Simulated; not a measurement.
**H_O in SrO (Fm-3m): charge-transition levels and formation energies**

Charge states of H_O in SrO (Fm-3m), set against the band edges. Model: a cell of 54 host atoms with 1 O taken out and 1 H put in.

Method: place-levels on r2SCAN runs: charge-transition levels and formation energies with image-charge correction and potential alignment at the atomic sites; PAW set soft_1.

## Step 1: The structure

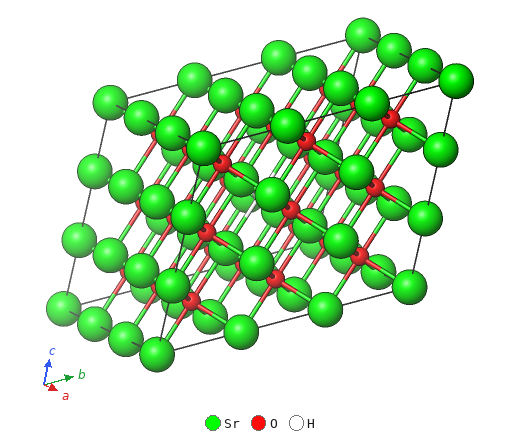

Start, viewed slightly off an axis; strontium green, oxygen red, hydrogen white. Bonds to atoms that aren't drawn are left out. H lies hidden behind other atoms in this view. Some periodic images of atoms are drawn too.

The cell holds 54 atoms: 27 Sr, 26 O and 1 H. Cell: a = 10.947 Å, b = 10.947 Å, c = 10.947 Å, α = 60.0°, β = 60.0°, γ = 60.0°. It derives from SrO (space group Fm-3m). Nearest the centre at fractional (0.667, 0.667, 0.333): H52 at 0.00 Å, Sr27 at 2.58 Å, Sr33 at 2.58 Å, Sr31 at 2.58 Å, Sr43 at 2.58 Å, Sr45 at 2.58 Å, Sr49 at 2.58 Å, O46 at 3.65 Å.

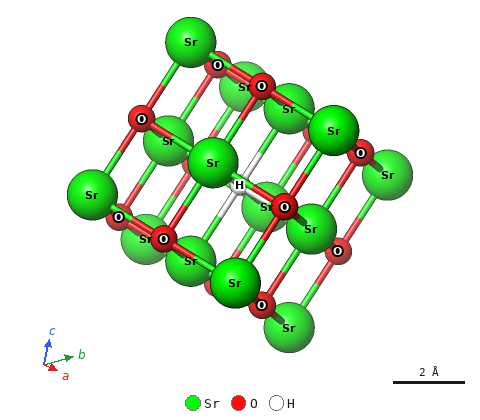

The atoms within 5 Å of the centre.

Coordinates:

```xyz
54
Lattice="0.0000 7.7404 7.7404 7.7404 0.0000 7.7404 7.7404 7.7404 0.0000" Properties=species:S:1:pos:R:3 pbc="T T T"
Sr    2.5801    2.5801    2.5801
O     0.0000    0.0000    0.0000
Sr    5.1603    5.1603    2.5801
O     2.5801    2.5801    0.0000
Sr    7.7404    7.7404    2.5801
O     5.1603    5.1603    0.0000
Sr    5.1603    2.5801    5.1603
O     2.5801    0.0000    2.5801
Sr    7.7404    5.1603    5.1603
O     5.1603    2.5801    2.5801
Sr   10.3205    7.7404    5.1603
O     7.7404    5.1603    2.5801
Sr    7.7404    2.5801    7.7404
O     5.1603    0.0000    5.1603
Sr   10.3205    5.1603    7.7404
O     7.7404    2.5801    5.1603
Sr   12.9007    7.7404    7.7404
O    10.3205    5.1603    5.1603
Sr    2.5801    5.1603    5.1603
O     0.0000    2.5801    2.5801
Sr    5.1603    7.7404    5.1603
O     2.5801    5.1603    2.5801
Sr    7.7404   10.3205    5.1603
O     5.1603    7.7404    2.5801
Sr    5.1603    5.1603    7.7404
O     2.5801    2.5801    5.1603
Sr    7.7404    7.7404    7.7404
O     5.1603    5.1603    5.1603
Sr   10.3205   10.3205    7.7404
O     7.7404    7.7404    5.1603
Sr    7.7404    5.1603   10.3205
O     5.1603    2.5801    7.7404
Sr   10.3205    7.7404   10.3205
O     7.7404    5.1603    7.7404
Sr   12.9007   10.3205   10.3205
O    10.3205    7.7404    7.7404
Sr    2.5801    7.7404    7.7404
O     0.0000    5.1603    5.1603
Sr    5.1603   10.3205    7.7404
O     2.5801    7.7404    5.1603
Sr    7.7404   12.9007    7.7404
O     5.1603   10.3205    5.1603
Sr    5.1603    7.7404   10.3205
O     2.5801    5.1603    7.7404
Sr    7.7404   10.3205   10.3205
O     5.1603    7.7404    7.7404
Sr   10.3205   12.9007   10.3205
O     7.7404   10.3205    7.7404
Sr    7.7404    7.7404   12.9007
O     5.1603    5.1603   10.3205
Sr   10.3205   10.3205   12.9007
H     7.7404    7.7404   10.3205
Sr   12.9007   12.9007   12.9007
O    10.3205   10.3205   10.3205
```

Screening for the image-charge correction: ε∞ = 3.86, ε0 = 21.43, computed on the host (DFPT, PBEsol, on the r2SCAN cell), and a cell off the functional's own equilibrium shifts the ionic part.

The cell's shortest repeat is 10.9 Å.

## Step 2: Charge states

A transition level is the Fermi level at which two charge states cost the same, so each charge needs its own total energy, at its own relaxed structure.

Random displacements of about 0.05 Å break the site symmetry at the start, so that the relaxation can reach a distorted minimum if there is one. Forces are taken at one point at (¼, ¼, ¼). The cell holds 1 electron more than the neutral one, with a uniform background that keeps it neutral on the whole.

The sampling was tested on the host first: at the k-points planned (1x1x1 shifted 0.25 0.25 0.25) its energy lies 0.003 eV an atom from the dense-mesh value, under the bound of 0.02 eV set for this test; that bounds the host's error, not the defect's.

One state's input; the others differ in charge, spin, start and seed, and in occupations where the table says so.

Input file qm1.relax/input.yaml:

```yaml
crystal:
  lattice:
    - [0.0, 2.58013597, 2.58013597]
    - [2.58013597, 0.0, 2.58013597]
    - [2.58013597, 2.58013597, 0.0]
  atoms:
    - { symbol: Sr, position: [0.5, 0.5, 0.5] }
    - { symbol: O, position: [0.0, 0.0, 0.0] }
  supercell: [3, 3, 3]
  defects: [{ substitution: { at: 51, symbol: H } }]
total_charge: -1
basis:
  ecutwfc: 500
  xc_grid: 2
hamiltonian:
  xc: r2scan
  pseudopotentials: { kind: paw, paw: { folder: soft_1 } }
kpoints:
  mp_grid: { grid: [1, 1, 1], shift: [0.25, 0.25, 0.25] }
scf:
  occupations: { method: fixed }
  max_iter: 60
output:
  forces: true
  charged_corrections: { epsilon: 3.86, static_epsilon: 21.43 }
relax:
  f_tol: 0.02
  max_steps: 80
  random_displacement: { amplitude: 0.05, seed: 9738 }
checkpoint:
  write: "../qm1.relax.run"
  compress: false
  write_wavefunctions: true
  write_every: 100000
```

The run is started by

```bash
$ dft run input.yaml --threads 4 --pin off --max-ram 15073MiB --backend cpu --events-out ev --progress --plain --runs-dir out
```

The relaxed structure is kept and the sampling changed to a 2×2×2 shifted mesh.

The run of this state that the levels use, under r2SCAN:

Input file qm1.point/input.yaml:

```yaml
crystal:
  checkpoint: "../qm1.relax.run"
  host: checkpoint
total_charge: -1
basis:
  ecutwfc: 500
  xc_grid: 2
hamiltonian:
  xc: r2scan
  pseudopotentials: { kind: paw, paw: { folder: soft_1 } }
kpoints:
  mp_grid: { grid: [2, 2, 2], shift: [0.5, 0.5, 0.5] }
scf:
  occupations: { method: fermi_dirac, width: 0.01 }
  max_iter: 60
output:
  forces: true
  eigenvalues: true
  charged_corrections:
    epsilon: 3.86
    static_epsilon: 21.43
    defect_position: [0.666667, 0.666667, 0.333333]
  eigenstates: { localisation: true }
  populations: true
  band_densities: [{ bands: [v1, v1] }, { bands: [c1, c1] }]
  write_density: true
  write_potential: true
  volumetric_format: npy
  elf: true
checkpoint:
  read: "../qm1.relax.run"
  write: "../qm1.point.run"
  compress: false
  write_wavefunctions: false
  write_every: 100000
```

Relaxations under r2SCAN at one point at (¼, ¼, ¼); times on 4 threads of Arm Neoverse V2, shared host:

```
charge  moment (μB)  occupations    outcome  steps  largest displacement against the far atoms (Å)     time
    −1            0        fixed  converged      6                                            0.11  2.2 min
     0            1        fixed  converged     12                                            0.11  8.8 min
    +1            0        fixed  converged      5                                            0.10  1.7 min
    +2            1        fixed  converged      4                                            0.10  6.1 min
    −1            2        fixed  converged      9                                            0.11  7.6 min
```

Single points under r2SCAN at a 2×2×2 shifted mesh; times on 4 threads of Arm Neoverse V2, shared host:

```
charge  moment (μB)  occupations    outcome     time
    −1            0  fermi-dirac  converged  2.2 min
     0            1  fermi-dirac  converged  5.1 min
    +1            0  fermi-dirac  converged    2 min
    +2            1  fermi-dirac  converged  5.1 min
    −1            2  fermi-dirac  converged  5.9 min
```

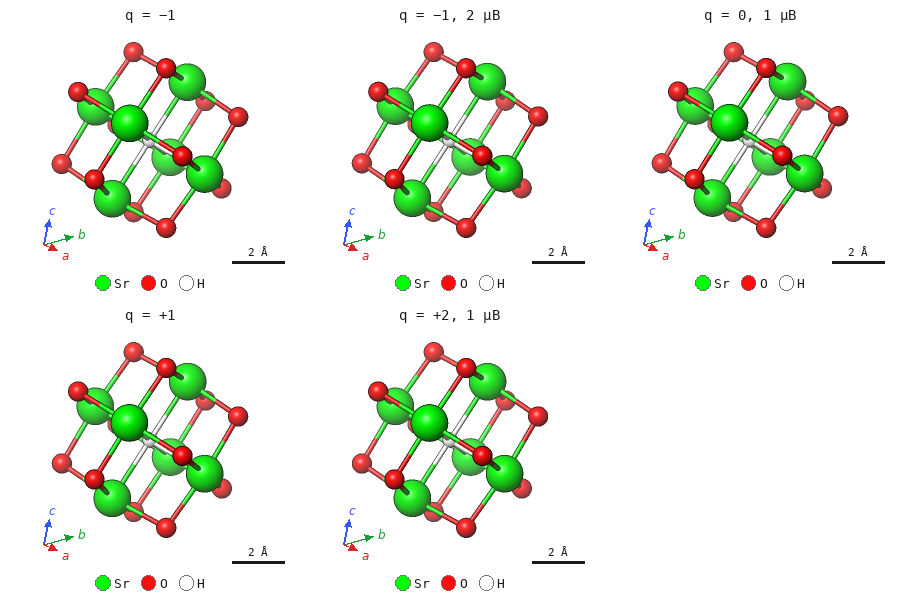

The structures near the centre after relaxation with r2SCAN, by charge.

Distances (Å) from H52 to the nearest atoms after relaxation with r2SCAN:

```
charge  moment (μB)       1.       2.       3.       4.       5.       6.
    −1            0  Sr 2.67  Sr 2.67  Sr 2.67  Sr 2.67  Sr 2.69  Sr 2.69
    −1            2  Sr 2.67  Sr 2.68  Sr 2.68  Sr 2.68  Sr 2.69  Sr 2.69
     0            1  Sr 2.68  Sr 2.68  Sr 2.68  Sr 2.68  Sr 2.68  Sr 2.69
    +1            0  Sr 2.68  Sr 2.68  Sr 2.68  Sr 2.68  Sr 2.68  Sr 2.69
    +2            1  Sr 2.68  Sr 2.68  Sr 2.68  Sr 2.68  Sr 2.68  Sr 2.68
```

(Continued in part 2 of 2.)

[Logs are printed without paths, hosts, clocks, repeated set-up lines and the standing remarks that a program may print on its own settings, such as how far it seeks lower states.]

[Hosts, paths, dates, database ids (printed as entryN), source tags and the programs' standing remarks are cut or masked in the printed files.]

[Where a table of states has a column of steps, it counts the stored structures, which are thinned; the runs took as many ionic steps or more.]

[A defect's name tells the site on which it was built; relaxed atoms can leave that site.]

[For some hosts the program warned that the k-mesh of the response run may be too coarse for force constants and the static dielectric constant; such warnings are not shown here.]
